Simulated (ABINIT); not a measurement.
# Bands of SrClF along high-symmetry lines

SrClF, tetragonal, space group P4/nmm (No. 129), with a = 4.126 Å and c = 6.958 Å. The plot shows bands calculated in ABINIT with the LDA functional (a plane-wave cutoff of 980 eV). Dots are the computed points. Zero is the top of the valence band.

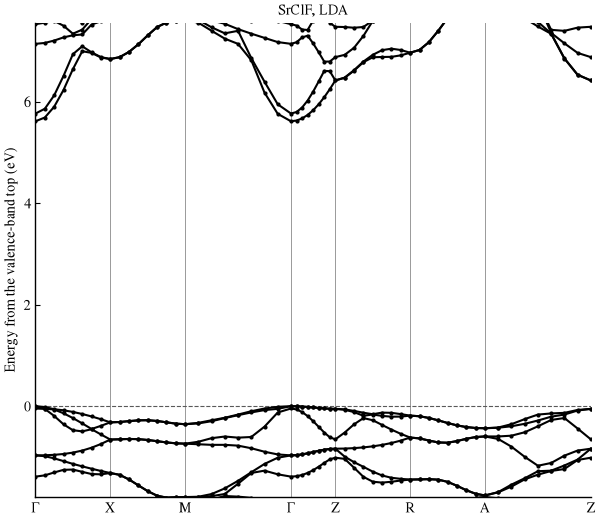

**Where on the path is the highest filled state?** At Γ.

**Where does the lowest empty state lie?** At Γ.

**Is the gap on this path direct, and how large is it?** Direct, 5.61 eV.

LDA as a rule gives too small a gap, so the measured one is probably larger.

Measured cost of this study's runs, whether or not they are used above (ABINIT, LDA, SrClF, 6 atoms, cutoff 36 Ha), all on 4 MPI ranks of Arm Neoverse V1, shared host:

| run | k-mesh | wall time |
| --- | --- | --- |
| SCF | 6×6×4 | 99 s |
| bands | – | 2.5 min |

Each time is that of one step. Some steps read the files of earlier runs, which need not all be listed here.
